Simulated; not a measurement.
# Charge state 0 of Zn_B in B (R-3m)

Aim: the structure, spin and electronic states of Zn_B in B (R-3m) with charge 0. The model is a cell of 96 host atoms with 1 B taken out and 1 Zn put in.

Calculated with an electronic-structure code; plane-wave PAW DFT, PBEsol; relaxation and single points of a defect supercell.

### Step 1. The starting structure

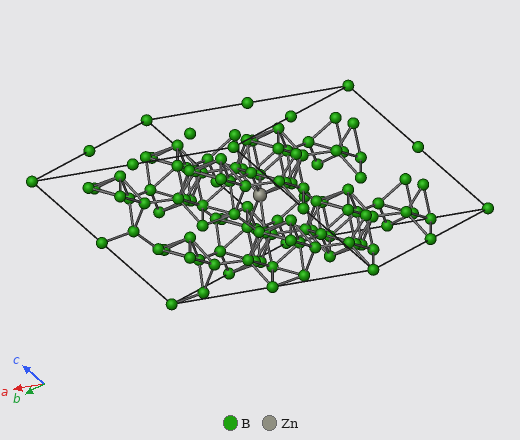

Start, viewed from a free direction; boron green, zinc grey. Bonds to atoms that aren't drawn are left out. Some periodic images of atoms are drawn too.

The cell holds 96 atoms: 95 B and 1 Zn. Cell: a = 10.057 Å, b = 10.057 Å, c = 10.057 Å, α = 58.0°, β = 58.0°, γ = 58.0°. It derives from B (space group R-3m). Nearest the centre at fractional (0.611, 0.611, 0.315): Zn80 at 0.00 Å, B58 at 1.77 Å, B35 at 1.77 Å, B74 at 1.79 Å, B29 at 1.79 Å, B52 at 1.79 Å, B81 at 1.99 Å, B79 at 1.99 Å.

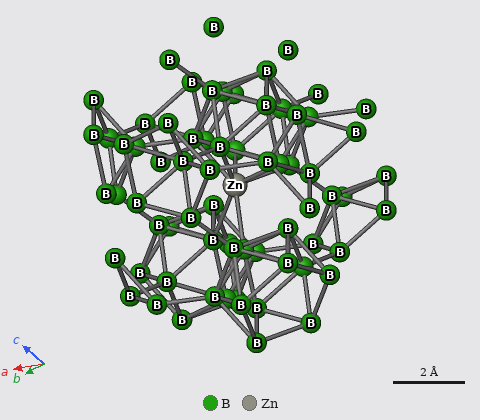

The atoms within 5 Å of the centre. Bonds to atoms that aren't drawn are left out.

Screening for the image-charge correction: ε∞ = (10.40, 10.40, 7.74), ε0 = (10.58, 10.58, 7.78), from a response run on this crystal (DFPT, PBEsol) at that run's own cell.

The cell's shortest repeat is 9.8 Å.

Spin is on, and the cell's moment is fixed at 1 μB.

### Step 2. Relaxation, PBEsol

Random displacements of about 0.05 Å break the site symmetry at the start, so that the relaxation can reach a distorted minimum if there is one. Forces are taken at one point at (¼, ¼, ¼). The electron count is odd, so at least one spin is unpaired; this run locks the moment at 1 μB.

q0_M1.relax/input.yaml reads:

```yaml
crystal:
  lattice:
    - [2.43814393, 1.40766305, 4.16643309]
    - [-2.43814393, 1.40766305, 4.16643309]
    - [0.0, -2.8153261, 4.16643309]
  atoms:
    - { symbol: B, position: [0.01061714, 0.65382302, 0.01061714] }
    - { symbol: B, position: [0.01061714, 0.01061714, 0.65382302] }
    - { symbol: B, position: [0.65382302, 0.01061714, 0.01061714] }
    - { symbol: B, position: [0.34617698, 0.98938286, 0.98938286] }
    - { symbol: B, position: [0.98938286, 0.34617698, 0.98938286] }
    - { symbol: B, position: [0.98938286, 0.98938286, 0.34617698] }
    - { symbol: B, position: [0.22158835, 0.62980812, 0.22158835] }
    - { symbol: B, position: [0.22158835, 0.22158835, 0.62980812] }
    - { symbol: B, position: [0.62980812, 0.22158835, 0.22158835] }
    - { symbol: B, position: [0.37019188, 0.77841165, 0.77841165] }
    - { symbol: B, position: [0.77841165, 0.37019188, 0.77841165] }
    - { symbol: B, position: [0.77841165, 0.77841165, 0.37019188] }
  supercell: [2, 2, 2]
  defects: [{ substitution: { at: 79, symbol: Zn } }]
basis:
  ecutwfc: 420
  xc_grid: 2
hamiltonian:
  xc: pbesol
  pseudopotentials: { kind: paw, paw: { folder: soft_1 }, xc_functional: pbe }
kpoints:
  mp_grid: { grid: [1, 1, 1], shift: [0.25, 0.25, 0.25] }
magnetization:
  spin_polarized: true
  initial_magnetization: 1
  spin_locking: { lock_magnetization: hard }
scf:
  occupations: { method: fixed }
  max_iter: 80
output:
  forces: true
  charged_corrections: { epsilon: [10.4, 10.4, 7.74], static_epsilon: [10.58, 10.58, 7.78] }
relax:
  f_tol: 0.02
  max_steps: 80
  random_displacement: { amplitude: 0.05, seed: 7122 }
checkpoint:
  write: "../q0_M1.relax.run"
  compress: false
  write_wavefunctions: true
  write_every: 100000
```

On the command line:

```
$ dft run input.yaml --threads 4 --pin off --max-ram 7536MiB --backend cpu --events-out ev --progress --plain --runs-dir out
```

Numbers of over 12 decimals in the logs are rounded to 6 here.

What it wrote:

```text
[... repeated set-up lines and file paths are left out, and long positions are rounded to six places ...]
Engine: dft, aarch64-unknown-linux-gnu
Pseudopotentials: kind: paw
Pseudopotential: B, paw, valence charge 3, recommended cutoff 420 eV (normal), soft_1/B.paw
Pseudopotential: Zn, paw, valence charge 12, recommended cutoff 420 eV (normal), soft_1/Zn.paw
Functional definition: PBEsol
  exchange = pbesol_x
  correlation = pbesol_c
Crystal: 96 atoms, lattice volume = 686.379 Å³
Basis set: ecut = 420 eV, 13449 PW (Γ), exchange–correlation on 144×144×144 points (8 copies of the dense FFT grid, shifted against one another)
Bands: 245, of which v1, the nominal top of the filled ones, is band 149 counted from 1 (148 counted from 0)
Symmetry: 1 space group operations
k-points: 1
Non-local potential: B, projectors of the file, l = 0: 2, l = 1: 2, l = 2: 1
Non-local potential: Zn, projectors of the file, l = 0: 2, l = 1: 2, l = 2: 3, l = 3: 1
PAW form: soft (Blöchl's): semilocal exchange-correlation on the pseudo side does not see the compensation charge
PAW frozen core: B, regenerated for the run's functional, and the local potential with it (the file was generated under x = pbe(κ = 0.804, μ = 0.219515), c = pbe(β = 0.066725))
PAW frozen core: Zn, regenerated for the run's functional, and the local potential with it (the file was generated under x = pbe(κ = 0.804, μ = 0.219515), c = pbe(β = 0.066725))
PAW one-centre angular grid: B, 110 points (default); XC on 64 Gauss nodes
PAW one-centre angular grid: Zn, 590 points (default); XC on 64 Gauss nodes
Initial density: superposition of atomic densities (chi_scale 0.1, normalization cell, long waves kept (reshape's long-wave potential 0.15 eV rms))
Starting moments: Σ|m| = 1 μB on 96 of 96 sites
Initial wavefunctions: pseudopotential atomic-orbital guess
Functional: x = pbesol(κ = 0.804, μ = 0.123457), c = pbesol(β = 0.046)
SCF iter   1: F=—  HF=-17810.135704 eV  |F-HF|=—  |Δ(HF+E_count)|=         —  Δρ=4.91e-2 (↑4.91e-2 ↓4.91e-2)  dr2=9.92e1  dr2_m=1.94e-2  M=1.000 μB ∫|m|=1.003 μB  β_m=0.30  ethr=3.10e-3  ⟨swp⟩=4.0  Hψ=2076  notcnv=0  defer=184
preconditioner: auto → Resta (q_TF=auto, 2.373 Å⁻¹)  ε∞=4.5  [insulator: Δε(μ)=0.411 eV  Ē_g=12.965 eV  n_scr=168 (ndim 8)  ℏωp=24.4 eV  f_vac=0.000  ε∞_Penn≈4.5]
spin=Collinear: Resta preconditioning applied to the charge; magnetization (m = ρ↑ − ρ↓) channel mixes plain (no charge-response kernel on spin).
SCF iter   2: F=—  HF=-17791.827623 eV  |F-HF|=—  |Δ(HF+E_count)|=    1.83e1  Δρ=3.40e-2 (↑3.40e-2 ↓3.37e-2)  dr2=4.65e1  dr2_m=1.09e-2  M=1.000 μB ∫|m|=1.015 μB  β_m=0.60  ethr=3.10e-3  ⟨swp⟩=2.0  Hψ=788  notcnv=0  defer=182
SCF iter   3: F=—  HF=-17777.315002 eV  |F-HF|=—  |Δ(HF+E_count)|=    1.45e1  Δρ=2.25e-2 (↑2.14e-2 ↓2.25e-2)  dr2=8.53e0  dr2_m=3.38e-3  M=1.000 μB ∫|m|=1.083 μB  β_m=0.49  ethr=3.10e-3  ⟨swp⟩=3.0  Hψ=828  notcnv=0  defer=184
SCF iter   4: F=—  HF=-17775.143814 eV  |F-HF|=—  |Δ(HF+E_count)|=    2.17e0  Δρ=5.16e-3 (↑5.09e-3 ↓5.16e-3)  dr2=7.68e-1  dr2_m=2.86e-4  M=1.000 μB ∫|m|=1.092 μB  β_m=0.60  ethr=2.87e-3  ⟨swp⟩=2.0  Hψ=788  notcnv=0  defer=178
SCF iter   5: F=—  HF=-17774.991809 eV  |F-HF|=—  |Δ(HF+E_count)|=   1.52e-1  Δρ=1.24e-3 (↑1.20e-3 ↓1.24e-3)  dr2=5.56e-2  dr2_m=4.54e-5  M=1.000 μB ∫|m|=1.102 μB  β_m=0.74  ethr=2.59e-4  ⟨swp⟩=2.0  Hψ=751  notcnv=0  defer=187
SCF iter   6: F=—  HF=-17775.001376 eV  |F-HF|=—  |Δ(HF+E_count)|=   9.57e-3  Δρ=3.74e-4 (↑3.74e-4 ↓3.72e-4)  dr2=5.31e-3  dr2_m=6.18e-7  M=1.000 μB ∫|m|=1.105 μB  β_m=0.85  ethr=1.87e-5  ⟨swp⟩=3.0  Hψ=544  notcnv=0  defer=189
SCF iter   7: F=—  HF=-17775.004768 eV  |F-HF|=—  |Δ(HF+E_count)|=   3.39e-3  Δρ=1.70e-4 (↑1.58e-4 ↓1.70e-4)  dr2=1.15e-3  dr2_m=5.36e-7  M=1.000 μB ∫|m|=1.106 μB  β_m=0.89  ethr=1.79e-6  ⟨swp⟩=2.0  Hψ=585  notcnv=0  defer=189
SCF iter   8: F=—  HF=-17775.004951 eV  |F-HF|=—  |Δ(HF+E_count)|=   1.83e-4  Δρ=6.05e-5 (↑5.83e-5 ↓6.05e-5)  dr2=1.17e-4  dr2_m=2.12e-8  M=1.000 μB ∫|m|=1.105 μB  β_m=0.90  ethr=3.86e-7  ⟨swp⟩=2.5  Hψ=538  notcnv=0  defer=189
SCF iter   9: F=-17775.004955 eV  HF=-17775.004957 eV  |F-HF|=1.89e-6  |Δ(HF+E_count)|=   5.92e-6  Δρ=1.11e-5 (↑1.11e-5 ↓1.11e-5)  dr2=6.23e-6  dr2_m=9.87e-10  M=1.000 μB ∫|m|=1.105 μB  ethr=3.37e-9  ⟨swp⟩=3.0  Hψ=1672  notcnv=0
SCF 1 converged in 9 iterations: F = -17775.004955 eV  dr2 = 6.23e-6
  greatest PAW one-centre occupation: 0.983 electrons in one spin orbital (limit 2), on the Zn atom at site 79 (counted from 0), in its partial waves of l = 2
relax step   1: F+E_penalty+E_count = -17775.00495512 eV  Δ(F+E_penalty+E_count) = +0.000e0 eV  max|allowed force component| = 1.130e1 eV/Å  Δτ_max = 0.0000 Å  (9 SCF iters, dr2 threshold 1.00e-5 eV, accepted)
[... the SCF cycles and remarks between the steps are left out from here to the last step ...]
relax step   2: F+E_penalty+E_count = -17778.80826669 eV  Δ(F+E_penalty+E_count) = -3.803e0 eV  max|allowed force component| = 7.499e0 eV/Å  Δτ_max = 0.0903 Å  (6 SCF iters, dr2 threshold 1.00e-4 eV, accepted)
relax step   3: F+E_penalty+E_count = -17780.84800748 eV  Δ(F+E_penalty+E_count) = -2.040e0 eV  max|allowed force component| = 1.370e0 eV/Å  Δτ_max = 0.2000 Å  (7 SCF iters, dr2 threshold 1.00e-4 eV, accepted)
relax step   4: F+E_penalty+E_count = -17781.08581271 eV  Δ(F+E_penalty+E_count) = -2.378e-1 eV  max|allowed force component| = 5.692e-1 eV/Å  Δτ_max = 0.0621 Å  (6 SCF iters, dr2 threshold 1.00e-4 eV, accepted)
relax step   5: F+E_penalty+E_count = -17781.07288185 eV  Δ(F+E_penalty+E_count) = +1.293e-2 eV  max|allowed force component| = 5.684e-1 eV/Å  Δτ_max = 0.2000 Å  (7 SCF iters, dr2 threshold 2.03e-5 eV, rejected (line search))
relax step   6: F+E_penalty+E_count = -17781.15465038 eV  Δ(F+E_penalty+E_count) = -6.884e-2 eV  max|allowed force component| = 1.548e-1 eV/Å  Δτ_max = 0.0953 Å  (8 SCF iters, accepted)
relax step   7: F+E_penalty+E_count = -17781.15920420 eV  Δ(F+E_penalty+E_count) = -4.554e-3 eV  max|allowed force component| = 6.165e-2 eV/Å  Δτ_max = 0.0358 Å  (6 SCF iters, dr2 threshold 1.77e-6 eV, accepted)
relax step   8: F+E_penalty+E_count = -17781.15964681 eV  Δ(F+E_penalty+E_count) = -4.426e-4 eV  max|allowed force component| = 3.876e-2 eV/Å  Δτ_max = 0.0139 Å  (7 SCF iters, accepted)
relax step   9: F+E_penalty+E_count = -17781.15919955 eV  Δ(F+E_penalty+E_count) = +4.473e-4 eV  max|allowed force component| = 3.936e-2 eV/Å  Δτ_max = 0.0103 Å  (6 SCF iters, rejected (line search))
SCF iter   1: F=—  HF=-17781.160255 eV  |F-HF|=—  |Δ(HF+E_count)|=         —  Δρ=1.73e-4 (↑1.73e-4 ↓1.73e-4)  dr2=1.64e-3  dr2_m=1.66e-6  M=1.000 μB ∫|m|=1.108 μB  β_m=0.30  ethr=3.98e-6  ⟨swp⟩=5.0  Hψ=923  notcnv=0  defer=189
SCF iter   2: F=—  HF=-17781.160019 eV  |F-HF|=—  |Δ(HF+E_count)|=   2.36e-4  Δρ=1.12e-4 (↑1.12e-4 ↓1.12e-4)  dr2=4.85e-4  dr2_m=7.97e-7  M=1.000 μB ∫|m|=1.108 μB  β_m=0.50  ethr=5.53e-7  ⟨swp⟩=1.0  Hψ=506  notcnv=0  defer=182
SCF iter   3: F=—  HF=-17781.159899 eV  |F-HF|=—  |Δ(HF+E_count)|=   1.19e-4  Δρ=2.95e-5 (↑2.93e-5 ↓2.95e-5)  dr2=1.89e-5  dr2_m=5.88e-8  M=1.000 μB ∫|m|=1.108 μB  β_m=0.63  ethr=1.63e-7  ⟨swp⟩=2.0  Hψ=473  notcnv=0  defer=176
SCF iter   4: F=—  HF=-17781.160081 eV  |F-HF|=—  |Δ(HF+E_count)|=   1.82e-4  Δρ=2.22e-5 (↑2.08e-5 ↓2.22e-5)  dr2=7.55e-6  dr2_m=7.36e-9  M=1.000 μB ∫|m|=1.108 μB  β_m=0.51  ethr=6.37e-9  ⟨swp⟩=2.0  Hψ=584  notcnv=0  defer=176
SCF iter   5: F=—  HF=-17781.160079 eV  |F-HF|=—  |Δ(HF+E_count)|=   2.58e-6  Δρ=3.14e-6 (↑3.13e-6 ↓3.14e-6)  dr2=3.70e-7  dr2_m=4.97e-10  M=1.000 μB ∫|m|=1.108 μB  β_m=0.72  ethr=2.54e-9  ⟨swp⟩=2.0  Hψ=554  notcnv=0  defer=176
SCF iter   6: F=-17781.160079 eV  HF=-17781.160079 eV  |F-HF|=2.53e-9  |Δ(HF+E_count)|=   3.23e-9  Δρ=9.02e-7 (↑8.90e-7 ↓9.02e-7)  dr2=4.21e-8  dr2_m=2.66e-11  M=1.000 μB ∫|m|=1.108 μB  ethr=3.37e-11  ⟨swp⟩=4.0  Hψ=1360  notcnv=0
SCF 10 converged in 6 iterations: F = -17781.160079 eV  dr2 = 4.21e-8
relax step  10: F+E_penalty+E_count = -17781.16007864 eV  Δ(F+E_penalty+E_count) = -4.318e-4 eV  max|allowed force component| = 1.776e-2 eV/Å  Δτ_max = 0.0052 Å  (6 SCF iters, accepted)
NSCF: frozen V_eff on 1 k-points
the band table was solved once a step of the walk had ended and its energy, with any forces and stress, was formed, with the checks that follow a solve (2466 applications of the Hamiltonian). They found nothing against the state; [...]
SCF converged after 6 iterations
Stability checked in part: among states of this total moment the steps that led to this state did not find it unstable. No probe was made; neither looks for a lower state of another moment (fixed_total_moment; see scf.lower_state_search)
Magnetization: 1.0000 μB (149.0000 up, 148.0000 down)
Absolute magnetization: 1.1091 μB (∫|ρ↑−ρ↓|, with the PAW one-centre terms)
Spin contamination: 0.0008 ħ² per cell (⟨S²⟩ above its minimum at these occupations)
Per-site moments (μB) at R_I (Å): [(0.00437592, 0.687434), (-0.000982708, 0.686104), (0.0043755, 0.687423), [... 93 left out ...]
Free energy (F): -17781.160079 eV
Harris-Foulkes:  -17781.160079 eV  (|F-HF|=2.53e-9)
Internal energy: -17781.160079 eV  (E = F + TS)
E sigma→0 (E₀):  -17781.160079 eV
Fermi energy:    9.715220 (↑ 9.715220, ↓ 9.131445) eV
--- Per-component energies (eV) ---
  E_band       = 823.594625
  E_kinetic    = 4952.389961
  E_local      = -4880.283689  (includes V_loc(G=0)·N_el)
  E_nonlocal   = 1563.466458
  E_hartree    = 1802.988809
  E_xc         = -3209.956874
  E_vxc        = -3753.153000  (∫ρ·V_xc dr)
  E_paw        = -8987.461106  (= ΣΔE_a)
  E_vpaw       = -664.803116  (= ΣTr[D̂ρ^β])
  E_aug_tail   = 0.000412  (compensation charges beyond the density's cutoff)
  E_ewald      = -9024.498943
  E_core_change = 2.194892  (= ΣΔE_core)
  E_smearing   = -0.000000  (= −TS)
  E_closure    = -0.000000  (closes the sum)
  Σ components = -17781.160079   (vs F -17781.160079, Δ=0.00e0)
--- Forces (eV/Å), atoms counted from 1 ---
  atom   1  B      0.00116650    -0.00112628    -0.00335319
  atom   2  B      0.00040470     0.00026904    -0.00334633
  [... 26 atoms left out ...]
  atom  29  B      0.00035967     0.00175982    -0.00281710
  [... 5 atoms left out ...]
  atom  35  B      0.00188961     0.00642502    -0.00032997
  atom  36  B      0.00287435    -0.00076703    -0.00042752
  [... 15 atoms left out ...]
  atom  52  B      0.00031007     0.00061165    -0.00166694
  [... 5 atoms left out ...]
  atom  58  B     -0.00177377     0.00314967     0.00002710
  [... 1 atom left out ...]
  atom  60  B     -0.00130936     0.00019929    -0.00059543
  [... 13 atoms left out ...]
  atom  74  B     -0.00010835    -0.00061816    -0.00819829
  [... 4 atoms left out ...]
  atom  79  B      0.00830055    -0.01216232    -0.00185807
  atom  80  Zn    -0.00246353     0.01776114    -0.00250685
  atom  81  B     -0.00681131    -0.00741335    -0.00176480
  [... 15 atoms left out ...]
  max |Σ_I F_I| component: 1.12e-5 eV/Å
--- Band table (eV) ---
  k-point 0 ↑: bands = ["-6.9059", "-6.5198", "-6.1068", "-6.0907", [... 237 left out ...] "18.9656", "19.0152", "19.0247", "19.0805"]
  k-point 0 ↓: bands = ["-6.8865", "-6.4991", "-6.0823", "-6.0669", [... 237 left out ...] "18.9855", "19.0335", "19.0437", "19.0957"]
--- Relaxed structure (10 steps of the walk, 8 accepted, 0 SCFs on fresh bases) ---
  F+E_penalty+E_count = -17781.16007864 eV   max|allowed force component| = 1.776e-2 eV/Å
  atoms:
    - { symbol: B, position: [0.003495, 0.326475, 0.007463] }
    - { symbol: B, position: [0.004672, 0.004384, 0.326654] }
    [... 26 atoms left out ...]
    - { symbol: B, position: [0.481571, 0.668820, 0.519602] }
    [... 5 atoms left out ...]
    - { symbol: B, position: [0.378019, 0.686459, 0.396072] }
    - { symbol: B, position: [0.398923, 0.880506, 0.184330] }
    [... 15 atoms left out ...]
    - { symbol: B, position: [0.669113, 0.481284, 0.519593] }
    [... 5 atoms left out ...]
    - { symbol: B, position: [0.686760, 0.377737, 0.396040] }
    [... 1 atom left out ...]
    - { symbol: B, position: [0.880776, 0.398643, 0.184339] }
    [... 13 atoms left out ...]
    - { symbol: B, position: [0.501097, 0.500816, 0.331817] }
    [... 4 atoms left out ...]
    - { symbol: B, position: [0.623600, 0.824395, 0.087945] }
    - { symbol: Zn, position: [0.635986, 0.635684, 0.299159] }
    - { symbol: B, position: [0.824669, 0.623309, 0.087961] }
    [... 15 atoms left out ...]
```

It took 2.2 min on 4 threads of Arm Neoverse V2, shared host; peak memory 2.1 GiB.

Step by step:

| step | energy less that of the first step (eV) | largest force component (eV/Å) |
| --- | --- | --- |
| 1 | 0.0000 | 11.3048 |
| 2 | -3.8033 | 7.4990 |
| 3 | -5.8431 | 1.3702 |
| 4 | -6.0809 | 0.5692 |
| 5 | -6.0679 | 0.5684 |
| 6 | -6.1497 | 0.1548 |
| 7 | -6.1542 | 0.0616 |
| 8 | -6.1547 | 0.0388 |
| 9 | -6.1542 | 0.0394 |
| 10 | -6.1551 | 0.0178 |

Relaxation steps 5, 9 were tried and not accepted.

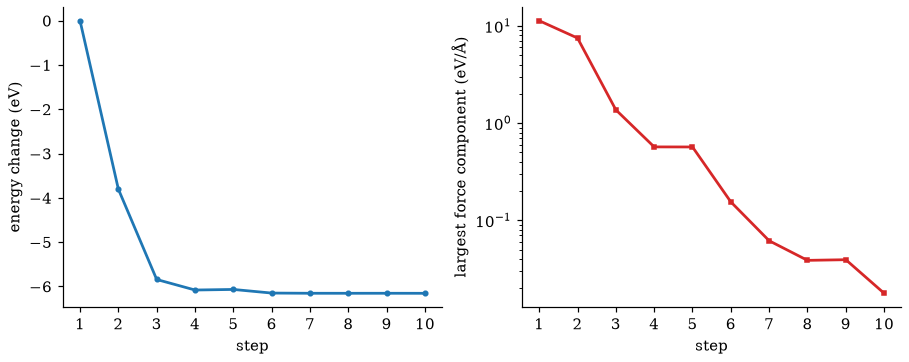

Energy and largest force along the relaxation.

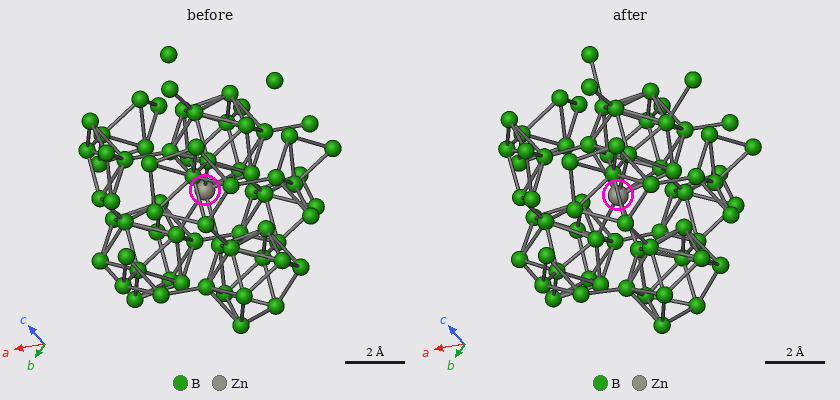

Before and after: the atoms that start within 5 Å of the centre. Zn80, which moves most, is ringed if it is among them. Bonds to atoms that aren't drawn are left out.

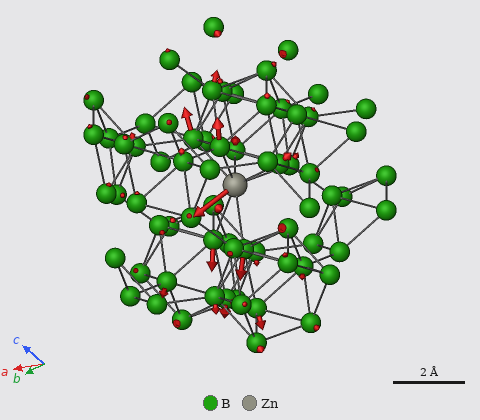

Displacements in the relaxation from the typed sites near the centre, exaggerated, the mean shift taken out; the longest in the cell stands for 0.37 Å. Bonds to atoms that aren't drawn are left out.

The atoms that moved most (Å, from the sites as typed, ahead of the random displacement, the mean shift of all atoms taken out):

```csv
atom,dx,dy,dz,length
Zn80,0.000,0.233,0.286,0.369
B29,-0.045,-0.186,0.062,0.201
B52,0.045,-0.186,0.062,0.201
B79,0.015,0.194,-0.005,0.195
B81,-0.015,0.194,-0.005,0.195
B94,-0.048,0.110,-0.026,0.123
B95,0.048,0.110,-0.026,0.123
B18,0.000,-0.103,-0.016,0.105
```

The largest force component ends at 0.0178 eV/Å, within the tolerance of 0.02 eV/Å. The energy fell by 6.16 eV, counted from the randomly displaced start.

Neighbours of Zn80 at the end:

```
atom  distance (Å)
 B81         1.971
 B79         1.972
 B52         2.006
 B29         2.006
 B58         2.094
 B35         2.094
 B74         2.189
 B60         2.601
 B36         2.601
```

(Continued in part 2 of 2.)

[Logs are printed without paths, hosts, clocks, repeated set-up lines and the standing remarks that a program may print on its own settings, such as how far it seeks lower states.]

[Hosts, paths, dates, database ids (printed as entryN), source tags and the programs' standing remarks are cut or masked in the printed files.]

[A defect's name tells the site on which it was built; relaxed atoms can leave that site.]

[For some hosts the program warned that the k-mesh of the response run may be too coarse for force constants and the static dielectric constant; such warnings are not shown here.]
